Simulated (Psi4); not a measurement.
# A workflow on C3H3N (acrylonitrile)

We compute a geometry optimisation (PBE0/def2-TZVP), then vibrational wavenumbers of C3H3N (acrylonitrile). 

The results are computed with Psi4 1.11.

**The experiment to reproduce.**

From NIST CCCBDB, for the gas: dipole moment 3.87 D.

How close the calculation comes is told below.

**1. The molecule**

C3H3N: 7 atoms, total charge 0, spin state singlet. As SMILES, `C=CC#N`. All atoms were displaced at random from a relaxed shape. The run starts from this shape.

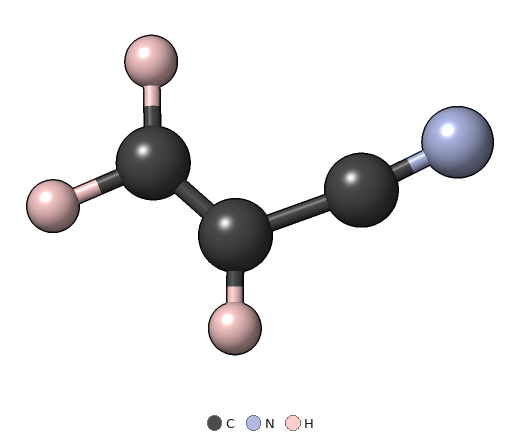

The structure, seen from a chosen angle (carbon dark grey, nitrogen light blue, hydrogen pink).

**2. A geometry optimisation at PBE0/def2-TZVP (density fitting) (run 1)**

calc.dat

```
memory 1.6 GB

molecule geom {
  0 1
  C     -0.524665     0.735358    -0.342610
  C      0.381724     0.183109     0.292226
  C      0.469029    -1.301035     0.239150
  N      0.407977    -2.492899     0.126820
  H     -1.332381     0.347935    -1.045862
  H     -0.527603     1.947785    -0.258923
  H      1.062367     0.558341     0.978248
}

set {
  reference    rks
  geom_maxiter 60
}

e_tot, wfn = optimize('pbe0/def2-TZVP', return_wfn=True)
print_variables()
```

Run with:

```bash
$ psi4 -n 1 calc.dat calc.out
```

calc.out:

```text
[...]
  Running in c1 symmetry.
[...]
  Nuclear repulsion =   89.984627922132461
[...]
  Multiplicity = 1
[...]
  Nalpha       = 14
  Nbeta        = 14
[...]
    Number of basis functions: 142
[...]
   @DF-RKS iter   1:  -170.36898882237139   -5.44239e-01   5.36866e-03 ADIIS/DIIS
[...]
   @DF-RKS iter   5:  -170.68452648071090   -4.29168e-12   3.54111e-09 DIIS
[...]
    Orbital Energies [Eh]
    ---------------------
    Doubly Occupied:
       1A    -14.389209     2A    -10.284533     3A    -10.268581
       4A    -10.268163     5A     -0.943744     6A     -0.848688
       7A     -0.682994     8A     -0.560762     9A     -0.502166
      10A     -0.433159    11A     -0.404133    12A     -0.385147
      13A     -0.358555    14A     -0.311188
[...]
  @DF-RKS Final Energy:  -170.68452648071090
   => Energetics <=
    Nuclear Repulsion Energy =             90.5141023862298226
    One-Electron Energy =                -408.0860725491330641
    Two-Electron Energy =                 165.1120880880378650
    DFT Exchange-Correlation Energy =     -18.2246444058455204
    Empirical Dispersion Energy =           0.0000000000000000
    VV10 Nonlocal Energy =                  0.0000000000000000
    Total Energy =                       -170.6845264807109004
[...]
 Multipole Moments:
 ------------------------------------------------------------------------------------
     Multipole            Electronic (a.u.)      Nuclear  (a.u.)        Total (a.u.)
 ------------------------------------------------------------------------------------
 L = 1.  Multiply by 2.5417464519 to convert [e a0] to [Debye]
 Dipole X            :          0.9441600           -1.1391992           -0.1950392
 Dipole Y            :         -3.0304977            4.5983761            1.5678784
 Dipole Z            :          0.4899722           -0.5029900           -0.0130178
 Magnitude           :                                                    1.5800166
[...]
  -Total Gradient:
     Atom            X                  Y                   Z
    ------   -----------------  -----------------  -----------------
       1       -0.000027354733    -0.000007102106    -0.000013079907
       2       -0.000066880917    -0.000029622528     0.000088791406
       3        0.000180642253     0.000015600931    -0.000166891440
       4       -0.000102759654    -0.000017609539     0.000085915782
       5        0.000000249087    -0.000004002676     0.000000566677
       6        0.000008808113     0.000013126501    -0.000001303345
       7        0.000003745282     0.000006935394     0.000002007549
[...]
    Final optimized geometry and variables:
    Molecular point group: c1
    Full point group: C1
    Geometry (in Angstrom), charge = 0, multiplicity = 1:
    C           -0.697826282219     1.515540595326    -0.432943632088
    C            0.191645491563     0.786288025350     0.233453043080
    C            0.247648716780    -0.633421170934     0.142745439856
    N            0.308940339515    -1.782380114005     0.087224277657
    H           -1.431706300219     1.058593516902    -1.085348508898
    H           -0.708236912199     2.593920687296    -0.337060641241
    H            0.925715036362     1.247057731024     0.886139254166
  Variable Map:
  ----------------------------------------------------------------------------
  "CURRENT ENERGY"              =>    -170.684526480711
[...]
```

The script printed:

```text
Optimizer: Optimization complete!
```

It took 12 min on 1 thread of Intel Xeon Platinum 8259CL at 2.50GHz (Skylake/Cascade Lake), shared host; peak memory 0.91 GiB.

Steps, from the record of the run:

```tsv
step	energy from the first frame kept (eV)	largest force (eV/Å)
0	0.0000	9.9921
2	-0.9512	0.8147
4	-0.9674	0.1593
6	-0.9695	0.0998
8	-0.9697	0.0987
10	-0.9647	0.4961
12	-0.9699	0.0645
14	-0.9700	0.0507
16	-0.9701	0.0387
18	-0.9701	0.0351
20	-0.9701	0.0316
22	-0.9701	0.0288
24	-0.9702	0.0264
26	-0.9702	0.0245
28	-0.9702	0.0229
30	-0.9702	0.0215
32	-0.9702	0.0204
34	-0.9702	0.0194
36	-0.9702	0.0185
38	-0.9702	0.0180
40	-0.9702	0.0200
42	-0.9702	0.0160
44	-0.9702	0.0149
46	-0.9702	0.0137
48	-0.9702	0.0127
```

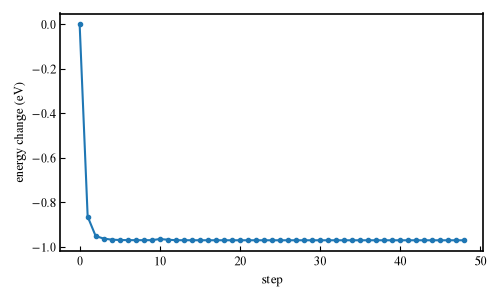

Energy along the run.

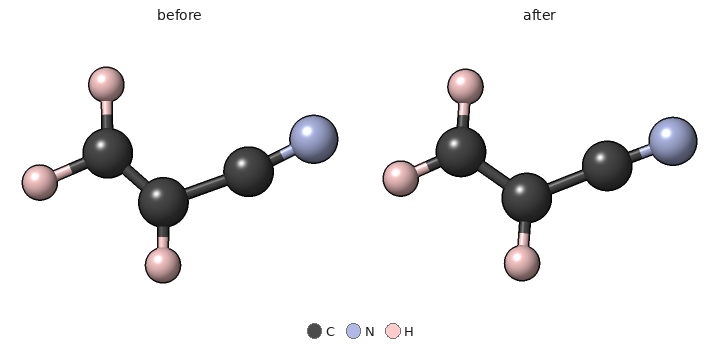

Before and after, at one scale.

After the run. Bond lengths: C1–C2 1.329 Å, C2–C3 1.424 Å, C3–N4 1.152 Å, C1–H5 1.083 Å, C1–H6 1.083 Å, C2–H7 1.085 Å. Angles: C1–C2–C3 122.8°, C2–C3–N4 178.8°, C1–C2–H7 121.4°, C3–C2–H7 115.8°, C2–C1–H5 121.6°, C2–C1–H6 120.6°, H5–C1–H6 117.8°.

**3. The harmonic vibrations at PBE0/def2-TZVP (density fitting) (run 2)**

input.in

```
memory 1.6 GB

molecule mol {
  0 1
  C
  C 1 1.329306
  C 2 1.423706 1 122.78162
  N 3 1.151931 1 153.64074 2 179.59914
  H 1 1.083057 2 121.59559 3 -0.01648
  H 1 1.082684 5 117.84352 2 -179.99907
  H 2 1.084973 1 121.42012 6 -0.01263
  units angstrom
}

set basis def2-TZVP
set t 298.15
set rotational_symmetry_number 1

e, wfn = frequencies("pbe0", return_wfn=True)
print_variables()
```

Run with:

```bash
$ psi4 -n 1 input.in input.out
```

input.out, cut to the lines that bear on the results:

```text
[...]
  Running in c1 symmetry.
[...]
  Nuclear repulsion =   90.514103039155245
[...]
  Multiplicity = 1
[...]
  Nalpha       = 14
  Nbeta        = 14
[...]
    Number of basis functions: 142
[...]
   @DF-RKS iter   1:  -170.43707046636510   -5.63248e-01   5.06977e-03 ADIIS/DIIS
[...]
   @DF-RKS iter  11:  -170.68452481368763   -1.43814e-11   4.54633e-09 DIIS
[...]
  @DF-RKS Final Energy:  -170.68452481368763
   => Energetics <=
    Nuclear Repulsion Energy =             90.5224408692782703
    One-Electron Energy =                -408.1018910135023816
    Two-Electron Energy =                 165.1201110569065520
    DFT Exchange-Correlation Energy =     -18.2251857263700927
    Empirical Dispersion Energy =           0.0000000000000000
    VV10 Nonlocal Energy =                  0.0000000000000000
    Total Energy =                       -170.6845248136876307
[...]
 Multipole Moments:
 ------------------------------------------------------------------------------------
     Multipole            Electronic (a.u.)      Nuclear  (a.u.)        Total (a.u.)
 ------------------------------------------------------------------------------------
[...]
  -Total Gradient:
     Atom            X                  Y                   Z
    ------   -----------------  -----------------  -----------------
       1       -0.000007896063     0.000513495545    -0.000422517253
       2       -0.000113076583     0.000520199183     0.000426433999
       3        0.000244279784    -0.000049292512    -0.000031081460
       4       -0.000132677260    -0.000017618003    -0.000002731084
       5       -0.000000589016    -0.000054126963     0.000054750107
       6        0.000007689948    -0.000471510879     0.000464834845
       7        0.000001395344    -0.000462987785    -0.000481567840
[...]
  ==> Harmonic Vibrational Analysis <==
[...]
  Freq [cm^-1]                 238.4660            355.0496            585.6916
[...]
  IR activ [km/mol]             2.9672              0.1843              0.0571
[...]
  Freq [cm^-1]                 717.7867            892.5180            995.7029
[...]
  IR activ [km/mol]            12.4116              1.1579             49.5742
[...]
  Freq [cm^-1]                1010.9036           1110.5413           1317.7413
[...]
  Freq [cm^-1]                1443.1194           1696.1697           2364.5553
[...]
  Freq [cm^-1]                3174.5360           3194.3472           3271.6059
[...]
```

Standard output:

```text
Warning: used thermodynamics relations inappropriate for low-frequency modes: ['238.4660' '355.0496' '585.6916']
```

It took 11 min on 1 thread of Intel Xeon Platinum 8259CL at 2.50GHz (Skylake/Cascade Lake), shared host; peak memory 0.9 GiB.

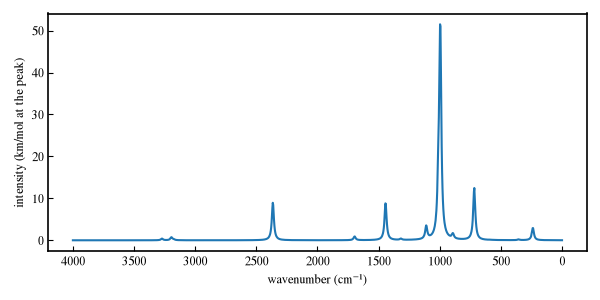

Harmonic infrared spectrum, unscaled, lines broadened by 10 cm⁻¹.

**4. What came out**

| quantity | value |
| --- | --- |
| run 1, PBE0/def2-TZVP: total energy at the end | -170.68453 Eh |
| run 1, PBE0/def2-TZVP: dipole moment | 4.02 D |
| run 1, PBE0/def2-TZVP: HOMO energy | -8.47 eV |
| run 1, PBE0/def2-TZVP: LUMO energy | -1.71 eV |
| run 1, PBE0/def2-TZVP: HOMO–LUMO gap | 6.76 eV |
| run 2, PBE0/def2-TZVP: lowest harmonic wavenumber | 238 cm⁻¹ |
| run 2, PBE0/def2-TZVP: highest harmonic wavenumber | 3272 cm⁻¹ |
| run 2, PBE0/def2-TZVP: zero-point energy | 133.8 kJ/mol |
| run 2, PBE0/def2-TZVP: ideal-gas entropy at 298.15 K (symmetry number 1 as used) | 65.1 cal/(mol K) |

The optimisation (run 1, PBE0/def2-TZVP) took 49 steps and changed the energy by -0.970 eV. All 15 modes (run 2, PBE0/def2-TZVP) are real, so the shape is a minimum at this level. Experiment gives 3.87 D for the dipole moment (NIST CCCBDB), so the computed value is 0.15 D (4 %) too high.
